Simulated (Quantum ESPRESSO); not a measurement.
# Constrained canting in MnAu, part 2 of 2

Wanted: bilinear and biquadratic couplings of MnAu from constrained non-collinear runs.

Quantum ESPRESSO 7.5; PBE; plane waves with GBRV 1.5 PBE potentials, no spin-orbit coupling.

So far, largest spin moment in the atom's sphere (μB): step 2 (the collinear order that defines the sublattices) 3.91; step 3 (ferromagnetic, Kohn–Sham states 39, start moments [3.5, 3.5 …) 3.91.

## (4) Angle 0°, no penalty

The two sets tilt by half the angle to either side of z. A collinear state is stationary and needs no penalty.

File pw.in:

```
&CONTROL
  calculation = 'scf'
  prefix = 'pwscf'
  outdir = './tmp'
  pseudo_dir = './pseudo'
  disk_io = 'nowf'
/
&SYSTEM
  ibrav = 0
  celldm(1) = 8
  nat = 4
  ntyp = 2
  ecutwfc = 34
  ecutrho = 238
  nbnd = 70
  occupations = 'smearing'
  smearing = 'fd'
  degauss = 0.00734986
  noncolin = .true.
  starting_magnetization(1) = 0.2607
  angle1(1) = 0
  angle2(1) = 0
  starting_magnetization(2) = 0
/
&ELECTRONS
  conv_thr = 4d-08
  electron_maxstep = 150
  mixing_beta = 0.1
/
ATOMIC_SPECIES
Mn     54.9380 mn_pbe_v1.5.uspp.F.UPF
Au    196.9666 au_pbe_v1.uspp.F.UPF
CELL_PARAMETERS alat
   1.5154460565895    0.0000000000000    0.0000000000000
   0.7577230282948    0.7577230282948    0.0000000000000
   0.7577230282948    0.0000000000000    0.7577230282948
ATOMIC_POSITIONS crystal
Mn      0.7500000000    0.5000000000    0.5000000000
Mn      0.2500000000    0.5000000000    0.5000000000
Au      0.0000000000    0.0000000000    0.0000000000
Au      0.5000000000    0.0000000000    0.0000000000
K_POINTS automatic
3 6 6 0 0 0
```

Command:

```
> OMP_NUM_THREADS=1 mpirun -n 4 pw.x -nk 4 -in pw.in > pw.out
```

The program printed:

```text
[banner, memory and clock lines left out]
Program PWSCF v.7.5 starts

     Fixed quantization axis for GGA:     0.000000    0.000000    1.000000
     Found identity + ( -0.5000  0.0000  0.0000) symmetry
     This is a supercell, fractional translations are disabled
     Message from routine setup:
     using ibrav=0 with symmetry is DISCOURAGED, use correct ibrav instead

     bravais-lattice index     =            0
     lattice parameter (alat)  =       8.0000  a.u.
     unit-cell volume          =     445.4833 (a.u.)^3
     number of atoms/cell      =            4
     number of atomic types    =            2
     number of electrons       =        52.00
     number of Kohn-Sham states=           70
     kinetic-energy cutoff     =      34.0000  Ry
     charge density cutoff     =     238.0000  Ry
     scf convergence threshold =      4.0E-08
     mixing beta               =       0.1000
     number of iterations used =            8  plain     mixing
     Exchange-correlation= SLA  PW   PBE  PBE
                           (   1   4   3   4   0   0   0)
     Noncollinear calculation without spin-orbit

     [... lines left out ...]
     PseudoPot. # 1 for Mn read from file:
     mn_pbe_v1.5.uspp.F.UPF
     Pseudo is Ultrasoft + core correction, Zval = 15.0

     PseudoPot. # 2 for Au read from file:
     au_pbe_v1.uspp.F.UPF
     Pseudo is Ultrasoft + core correction, Zval = 11.0

     atomic species   valence    mass     pseudopotential
     Mn               15.00    54.93800     Mn( 1.00)
     Au               11.00   196.96660     Au( 1.00)

     16 Sym. Ops., with inversion, found

   Cartesian axes

     site n.     atom                  positions (alat units)
         1        Mn     tau(   1) = (   1.8943076   0.3788615   0.3788615  )
         2        Mn     tau(   2) = (   1.1365845   0.3788615   0.3788615  )
         3        Au     tau(   3) = (   0.0000000   0.0000000   0.0000000  )
         4        Au     tau(   4) = (   0.7577230   0.0000000   0.0000000  )

     number of k points=    20  Fermi-Dirac smearing, width (Ry)=  0.0073

     Dense  grid:    27581 G-vectors     FFT dimensions: (  60,  45,  45)

     Smooth grid:    11935 G-vectors     FFT dimensions: (  45,  32,  32)

     Check: negative core charge=   -0.000020
     Generating pointlists ...
     new r_m :   0.2707 (alat units)  2.1655 (a.u.) for type    1
     new r_m :   0.2707 (alat units)  2.1655 (a.u.) for type    2

     Initial potential from superposition of free atoms

     starting charge      50.9996, renormalised to      52.0000

     atom number    1 relative position :    1.8943   0.3789   0.3789
     charge :    13.736812  (integrated on a sphere of radius 0.271)
     magnetization :          0.000000    0.000000    3.508921
     magnetization/charge:    0.000000    0.000000    0.255439
     polar coord.: r, theta, phi [deg] :     3.508921    0.000000  360.000000

     atom number    2 relative position :    1.1366   0.3789   0.3789
     charge :    13.736812  (integrated on a sphere of radius 0.271)
     magnetization :          0.000000    0.000000    3.508921
     magnetization/charge:    0.000000    0.000000    0.255439
     polar coord.: r, theta, phi [deg] :     3.508921    0.000000  360.000000

     atom number    3 relative position :    0.0000   0.0000   0.0000
     charge :     9.478684  (integrated on a sphere of radius 0.271)
     magnetization :          0.000000    0.000000    0.062616
     magnetization/charge:    0.000000    0.000000    0.006606
     polar coord.: r, theta, phi [deg] :     0.062616    0.000000  360.000000

     atom number    4 relative position :    0.7577   0.0000   0.0000
     charge :     9.478684  (integrated on a sphere of radius 0.271)
     magnetization :          0.000000    0.000000    0.062616
     magnetization/charge:    0.000000    0.000000    0.006606
     polar coord.: r, theta, phi [deg] :     0.062616    0.000000  360.000000

     Starting wfcs are   88 randomized atomic wfcs

     Self-consistent Calculation

     iteration #  1     ecut=    34.00 Ry     beta= 0.10
     Davidson diagonalization with overlap
     ethr =  1.00E-02,  avg # of iterations =  2.4

     total energy              =    -652.50057501 Ry
     estimated scf accuracy    <       1.10675449 Ry

     total magnetization       =     0.00     0.00     7.78 Bohr mag/cell
     absolute magnetization    =     7.86 Bohr mag/cell

     [... further iterations left out ...]

     iteration # 21     ecut=    34.00 Ry     beta= 0.10
     Davidson diagonalization with overlap
     ethr =  1.90E-09,  avg # of iterations =  2.3

     atom number    1 relative position :    1.8943   0.3789   0.3789
     charge :    13.596378  (integrated on a sphere of radius 0.271)
     magnetization :          0.000000   -0.000000    3.907375
     magnetization/charge:    0.000000   -0.000000    0.287384
     polar coord.: r, theta, phi [deg] :     3.907375    0.000000  360.000000

     atom number    2 relative position :    1.1366   0.3789   0.3789
     charge :    13.596378  (integrated on a sphere of radius 0.271)
     magnetization :          0.000000   -0.000000    3.907375
     magnetization/charge:    0.000000   -0.000000    0.287384
     polar coord.: r, theta, phi [deg] :     3.907375    0.000000  360.000000

     atom number    3 relative position :    0.0000   0.0000   0.0000
     charge :     9.119754  (integrated on a sphere of radius 0.271)
     magnetization :          0.000000    0.000000    0.088460
     magnetization/charge:    0.000000    0.000000    0.009700
     polar coord.: r, theta, phi [deg] :     0.088460    0.000000  360.000000

     atom number    4 relative position :    0.7577   0.0000   0.0000
     charge :     9.119718  (integrated on a sphere of radius 0.271)
     magnetization :         -0.000000   -0.000000    0.088466
     magnetization/charge:   -0.000000   -0.000000    0.009701
     polar coord.: r, theta, phi [deg] :     0.088466    0.000000  360.000000

     End of self-consistent calculation

     [... lines left out ...]
     the Fermi energy is    14.8651 ev

!    total energy              =    -652.39600084 Ry
     estimated scf accuracy    <       0.00000003 Ry
     smearing contrib. (-TS)   =      -0.00774839 Ry
     internal energy E=F+TS    =    -652.38825246 Ry

     The total energy is F=E-TS. E is the sum of the following terms:
     one-electron contribution =    -205.98624057 Ry
     hartree contribution      =     142.61156451 Ry
     xc contribution           =    -177.80006185 Ry
     ewald contribution        =    -411.21351455 Ry

     total magnetization       =     0.00     0.00     8.18 Bohr mag/cell
     absolute magnetization    =     8.47 Bohr mag/cell

     convergence has been achieved in  21 iterations
```

Elapsed: 61 s, on 4 MPI ranks of Arm Neoverse V1, shared host; peak memory 0.66 GiB; 4.1 min of CPU time.

Spin moment in the atom's sphere by atom:

| atom | x (μB) | y (μB) | z (μB) | size |
| --- | --- | --- | --- | --- |
| Mn1 | 0.00 | 0.00 | 3.91 | 3.91 |
| Mn2 | 0.00 | 0.00 | 3.91 | 3.91 |
| Au3 | 0.00 | 0.00 | 0.09 | 0.09 |
| Au4 | 0.00 | 0.00 | 0.09 | 0.09 |

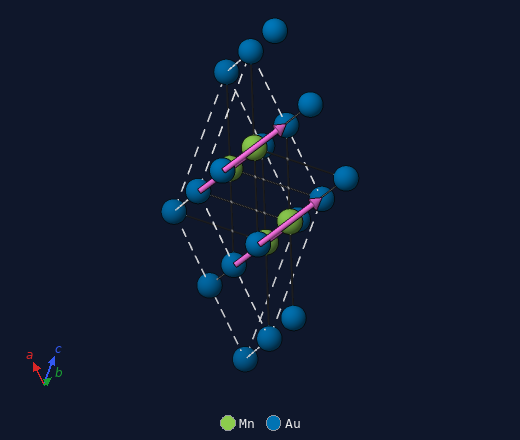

Spin moment in the atom's sphere as arrows, the longest 3.91 μB. Bonds to atoms that aren't drawn are left out. 1×2×1 cells are drawn. Some periodic images of atoms are drawn too.

Numbers from this step:

| Item | Value |
| --- | --- |
| smearing term TS | 0.1054 eV |
| magnetization | 0, 0, 8.175 μB |
| absolute magnetization | 8.465 μB |
| final state | ferromagnetic |

## (5) Angle 60°, lambda 0.5 Ry

A penalty pulls the polar angle of each moment to the typed one; its size and its azimuth are free.

Edit pw.in of step 4 so:

```diff
@@ -11,3 +11,3 @@
   nat = 4
-  ntyp = 2
+  ntyp = 3
   ecutwfc = 34
@@ -20,5 +20,12 @@
   starting_magnetization(1) = 0.2607
-  angle1(1) = 0
+  angle1(1) = 30
   angle2(1) = 0
-  starting_magnetization(2) = 0
+  starting_magnetization(2) = 0.2607
+  angle1(2) = 30
+  angle2(2) = 180
+  starting_magnetization(3) = 0.0073
+  angle1(3) = 0
+  angle2(3) = 0
+  constrained_magnetization = 'atomic direction'
+  lambda = 0.5
 /
@@ -30,3 +37,4 @@
 ATOMIC_SPECIES
-Mn     54.9380 mn_pbe_v1.5.uspp.F.UPF
+Mn1    54.9380 mn_pbe_v1.5.uspp.F.UPF
+Mn2    54.9380 mn_pbe_v1.5.uspp.F.UPF
 Au    196.9666 au_pbe_v1.uspp.F.UPF
@@ -37,4 +45,4 @@
 ATOMIC_POSITIONS crystal
-Mn      0.7500000000    0.5000000000    0.5000000000
-Mn      0.2500000000    0.5000000000    0.5000000000
+Mn1     0.7500000000    0.5000000000    0.5000000000
+Mn2     0.2500000000    0.5000000000    0.5000000000
 Au      0.0000000000    0.0000000000    0.0000000000
```

The program printed:

```text
     [... lines left out ...]
Program PWSCF v.7.5 starts
     [... lines left out ...]
     number of atoms/cell      =            4
     [... lines left out ...]
     number of electrons       =        52.00
     number of Kohn-Sham states=           70
     kinetic-energy cutoff     =      34.0000  Ry
     charge density cutoff     =     238.0000  Ry
     scf convergence threshold =      4.0E-08
     [... lines left out ...]
     Noncollinear calculation without spin-orbit
     [... lines left out ...]
      4 Sym. Ops., with inversion, found ( 2 have fractional translation)
     [... lines left out ...]
     number of k points=    40  Fermi-Dirac smearing, width (Ry)=  0.0073
     [... lines left out ...]
     iteration # 21     ecut=    34.00 Ry     beta= 0.10
     [... lines left out ...]
     constraint energy (Ry) =      0.00018104
     atom number    1 relative position :    1.8943   0.3789   0.3789
     [... lines left out ...]
     magnetization :          2.051759   -0.000000    3.347163
     [... lines left out ...]
     atom number    2 relative position :    1.1366   0.3789   0.3789
     [... lines left out ...]
     magnetization :         -2.051759    0.000000    3.347163
     [... lines left out ...]
     atom number    3 relative position :    0.0000   0.0000   0.0000
     [... lines left out ...]
     magnetization :          0.000002   -0.000000    0.082765
     [... lines left out ...]
     atom number    4 relative position :    0.7577   0.0000   0.0000
     [... lines left out ...]
     magnetization :          0.000002   -0.000000    0.082765
     [... lines left out ...]
     the Fermi energy is    14.8945 ev
!    total energy              =    -652.40020241 Ry
     estimated scf accuracy    <          3.5E-10 Ry
     smearing contrib. (-TS)   =      -0.00732334 Ry
     [... lines left out ...]
     total magnetization       =     0.00     0.00     7.05 Bohr mag/cell
     absolute magnetization    =     8.49 Bohr mag/cell
     [... lines left out ...]
     convergence has been achieved in  21 iterations
```

Wall time 2.2 min (4 MPI ranks); peak memory 0.74 GiB.

Spin moment in the atom's sphere by atom:

| atom | x (μB) | y (μB) | z (μB) | size |
| --- | --- | --- | --- | --- |
| Mn1 | 2.05 | 0.00 | 3.35 | 3.93 |
| Mn2 | -2.05 | 0.00 | 3.35 | 3.93 |
| Au3 | 0.00 | 0.00 | 0.08 | 0.08 |
| Au4 | 0.00 | 0.00 | 0.08 | 0.08 |

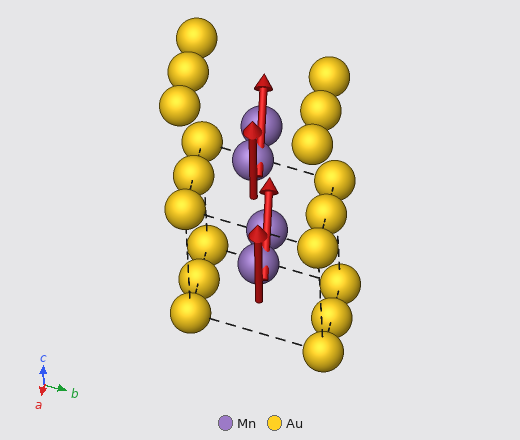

Spin moment in the atom's sphere as arrows, the longest 3.93 μB. 1×1×2 cells are drawn. Some periodic images of atoms are drawn too.

Read from the output:

| Item | Value |
| --- | --- |
| smearing term TS | 0.09964 eV |
| magnetization | 0, 0, 7.051 μB |
| absolute magnetization | 8.487 μB |
| penalty energy | 2.463 meV |
| final state | non-collinear |

## (6) Angle 120°, lambda 0.5 Ry

Edit pw.in of step 5 so:

```diff
@@ -20,8 +20,8 @@
   starting_magnetization(1) = 0.2607
-  angle1(1) = 30
+  angle1(1) = 60
   angle2(1) = 0
   starting_magnetization(2) = 0.2607
-  angle1(2) = 30
+  angle1(2) = 60
   angle2(2) = 180
-  starting_magnetization(3) = 0.0073
+  starting_magnetization(3) = 0.0036
   angle1(3) = 0
```

The program printed:

```text
     [... lines left out ...]
Program PWSCF v.7.5 starts
     [... lines left out ...]
     number of atoms/cell      =            4
     [... lines left out ...]
     number of electrons       =        52.00
     number of Kohn-Sham states=           70
     kinetic-energy cutoff     =      34.0000  Ry
     charge density cutoff     =     238.0000  Ry
     scf convergence threshold =      4.0E-08
     [... lines left out ...]
     Noncollinear calculation without spin-orbit
     [... lines left out ...]
      4 Sym. Ops., with inversion, found ( 2 have fractional translation)
     [... lines left out ...]
     number of k points=    40  Fermi-Dirac smearing, width (Ry)=  0.0073
     [... lines left out ...]
     iteration # 16     ecut=    34.00 Ry     beta= 0.10
     [... lines left out ...]
     constraint energy (Ry) =      0.00005357
     atom number    1 relative position :    1.8943   0.3789   0.3789
     [... lines left out ...]
     magnetization :          3.409694    0.000000    1.930442
     [... lines left out ...]
     atom number    2 relative position :    1.1366   0.3789   0.3789
     [... lines left out ...]
     magnetization :         -3.409694   -0.000000    1.930442
     [... lines left out ...]
     atom number    3 relative position :    0.0000   0.0000   0.0000
     [... lines left out ...]
     magnetization :         -0.000000    0.000000    0.047005
     [... lines left out ...]
     atom number    4 relative position :    0.7577   0.0000   0.0000
     [... lines left out ...]
     magnetization :         -0.000000    0.000000    0.047005
     [... lines left out ...]
     the Fermi energy is    14.8920 ev
!    total energy              =    -652.40722759 Ry
     estimated scf accuracy    <       0.00000003 Ry
     smearing contrib. (-TS)   =      -0.00728318 Ry
     [... lines left out ...]
     total magnetization       =     0.00    -0.00     4.07 Bohr mag/cell
     absolute magnetization    =     8.40 Bohr mag/cell
     [... lines left out ...]
     convergence has been achieved in  16 iterations
```

Wall time 93 s (4 MPI ranks); peak memory 0.61 GiB; 6.2 min of CPU time.

Read from the output:

- smearing term TS: 0.09909 eV
- magnetization: 0, 0, 4.067 μB
- absolute magnetization: 8.401 μB
- penalty energy: 0.7289 meV
- final state: non-collinear
- largest moment: 3.918 μB

## (7) Angle 180°, no penalty

Edit pw.in of step 6 so:

```diff
@@ -20,12 +20,8 @@
   starting_magnetization(1) = 0.2607
-  angle1(1) = 60
+  angle1(1) = 90
   angle2(1) = 0
   starting_magnetization(2) = 0.2607
-  angle1(2) = 60
+  angle1(2) = 90
   angle2(2) = 180
-  starting_magnetization(3) = 0.0036
-  angle1(3) = 0
-  angle2(3) = 0
-  constrained_magnetization = 'atomic direction'
-  lambda = 0.5
+  starting_magnetization(3) = 0
 /
```

The program printed:

```text
     [... lines left out ...]
Program PWSCF v.7.5 starts
     [... lines left out ...]
     number of atoms/cell      =            4
     [... lines left out ...]
     number of electrons       =        52.00
     number of Kohn-Sham states=           70
     kinetic-energy cutoff     =      34.0000  Ry
     charge density cutoff     =     238.0000  Ry
     scf convergence threshold =      4.0E-08
     [... lines left out ...]
     Noncollinear calculation without spin-orbit
     [... lines left out ...]
     16 Sym. Ops., with inversion, found ( 8 have fractional translation)
     [... lines left out ...]
     number of k points=    20  Fermi-Dirac smearing, width (Ry)=  0.0073
     [... lines left out ...]
     iteration # 18     ecut=    34.00 Ry     beta= 0.10
     [... lines left out ...]
     atom number    1 relative position :    1.8943   0.3789   0.3789
     [... lines left out ...]
     magnetization :          3.912336    0.000000    0.000000
     [... lines left out ...]
     atom number    2 relative position :    1.1366   0.3789   0.3789
     [... lines left out ...]
     magnetization :         -3.912336   -0.000000   -0.000000
     [... lines left out ...]
     atom number    3 relative position :    0.0000   0.0000   0.0000
     [... lines left out ...]
     magnetization :          0.000000    0.000000    0.000000
     [... lines left out ...]
     atom number    4 relative position :    0.7577   0.0000   0.0000
     [... lines left out ...]
     magnetization :          0.000000    0.000000    0.000000
     [... lines left out ...]
     the Fermi energy is    14.8756 ev
!    total energy              =    -652.41091226 Ry
     estimated scf accuracy    <          6.8E-09 Ry
     smearing contrib. (-TS)   =      -0.00697480 Ry
     [... lines left out ...]
     total magnetization       =     0.00    -0.00    -0.00 Bohr mag/cell
     absolute magnetization    =     8.31 Bohr mag/cell
     convergence has been achieved in  18 iterations
```

Elapsed: 55 s, on 4 MPI ranks; peak memory 0.55 GiB.

Read from the output:

```
smearing term TS       : 0.09490 eV
magnetization          : 0, 0, 0 μB
absolute magnetization : 8.306 μB
final state            : antiferromagnetic
largest moment         : 3.912 μB
```

## (8) What a mistake does

As a test, an input with a fault in it is run.

File pw.in:

```
&CONTROL
  calculation = 'scf'
  prefix = 'pwscf'
  outdir = './tmp'
  pseudo_dir = './pseudo'
  disk_io = 'nowf'
/
&SYSTEM
  ibrav = 0
  nat = 4
  ntyp = 3
  ecutwfc = 34
  ecutrho = 238
  nbnd = 35
  occupations = 'smearing'
  smearing = 'fd'
  degauss = 0.00734986
  nspin = 2
  starting_magnetization(1) = 0.2333
  starting_magnetization(2) = -0.2333
  starting_magnetization(3) = 0
/
&ELECTRONS
  conv_thr = 4d-08
  electron_maxstep = 75
  mixing_beta = 0.1
/
ATOMIC_SPECIES
Mn1    54.9380 missing.upf
Mn2    54.9380 mn_pbe_v1.5.uspp.F.UPF
Au    196.9666 au_pbe_v1.uspp.F.UPF
CELL_PARAMETERS angstrom
   6.4155161400    0.0000000000    0.0000000000
   3.2077580700    3.2077580700    0.0000000000
   3.2077580700    0.0000000000    3.2077580700
ATOMIC_POSITIONS crystal
Mn1     0.7500000000    0.5000000000    0.5000000000
Mn2     0.2500000000    0.5000000000    0.5000000000
Au      0.0000000000    0.0000000000    0.0000000000
Au      0.5000000000    0.0000000000    0.0000000000
K_POINTS automatic
3 6 6 0 0 0
```

The program printed:

```text
     [... lines left out ...]
Program PWSCF v.7.5 starts
     Error in routine readpp (1):
     file ./pseudo/missing.upf not found
 %%%%%%%%%%%%%%%%%%%%%%%%%%%%%%%%%%%%%%%%%%%%%%%%%%%%%%%%%%%%%%%%%%%%%%%%%%%%%%
     stopping ...
```

It took 0.48 s on 4 MPI ranks; peak memory 0.05 GiB.

The program refused the input before any cycle.

The program's message: “readpp (1): file ./pseudo/missing.upf not found”

The fault put into the input: a potential file that isn't there.

## (9) The angles together

Canting:

| lambda (Ry) | typed angle (degrees) | final angle (degrees) | energy less that at the first angle (meV a seeded atom) | penalty energy, not in the total (meV a cell) | largest site moment (μB) | CPU time (s) |
| --- | --- | --- | --- | --- | --- | --- |
| - | 0 | 0 | 0 | 0 | 3.907 | 243.2 |
| 0.5 | 60 | 63.02 | -28.58 | 2.463 | 3.926 | 523.6 |
| 0.5 | 120 | 121 | -76.37 | 0.7289 | 3.918 | 371.6 |
| - | 180 | 180 | -101.4 | 0 | 3.912 | 219.5 |

Energy less that at the first angle against final angle between the sublattices:

| final angle between the sublattices (degrees) | energy less that at the first angle (meV a seeded atom) |
| --- | --- |
| 0.0 | 0 |
| 63.0 | -28.6 |
| 121.0 | -76.4 |
| 180.0 | -101 |

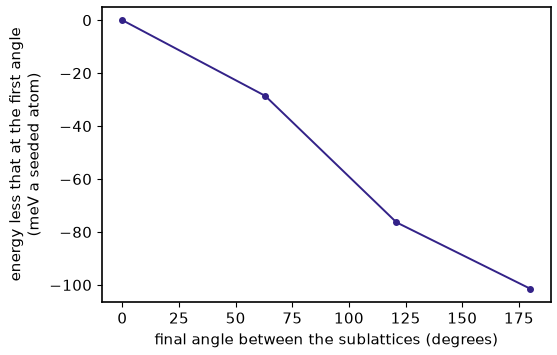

Energy less that at the first angle, plotted against final angle between the sublattices.

A fit to E = E0 − A cos θ − B cos² θ gives A = -50.5 meV and B = -0.347 meV a seeded atom.

## (10) Outcome

| Item | Value |
| --- | --- |
| angle of lowest energy | 180° |
| range of the energy | 101 meV a seeded atom |
| range of the largest moment | 3.91 to 3.93 μB |
| bilinear coefficient A | -50.5 meV |
| biquadratic coefficient B | -0.347 meV |

What this shows: The penalty holds the angles within 3.0° of the typed ones. A is negative, so opposed sublattices are favoured; B is 0.0069 of it in size, but four points for three parameters hardly fix B. The largest moment changes by 0.47 % over the angles. This holds for the two sublattices of this cell; other orders were not tried. Without spin–orbit coupling only the angle between the moments matters. The mesh is coarse, so differences of some ten meV can be noise where moments are itinerant. This program evaluates a GGA otherwise when all starting moments share an axis than when they do not, so collinear and canted runs are not quite comparable. Energies are free energies at an electronic temperature of 1160 K, which lowers moments and differences where the moments are itinerant. The cutoff lies under the 40 Ry that these files are usually run at.

[Logs and program files are shortened in this print: banners, set-up blocks, solver, clock and traceback lines can be left out without a mark of their own.]

[Logs are printed without paths, hosts, clocks, repeated set-up lines and the standing remarks that a program may print on its own settings, such as how far it seeks lower states.]

[Hosts, paths, dates, database ids (printed as entryN), source tags and the programs' standing remarks are cut or masked in the printed files.]

[Where a cell is said to come from a database of computed structures, the database is the Materials Project.]
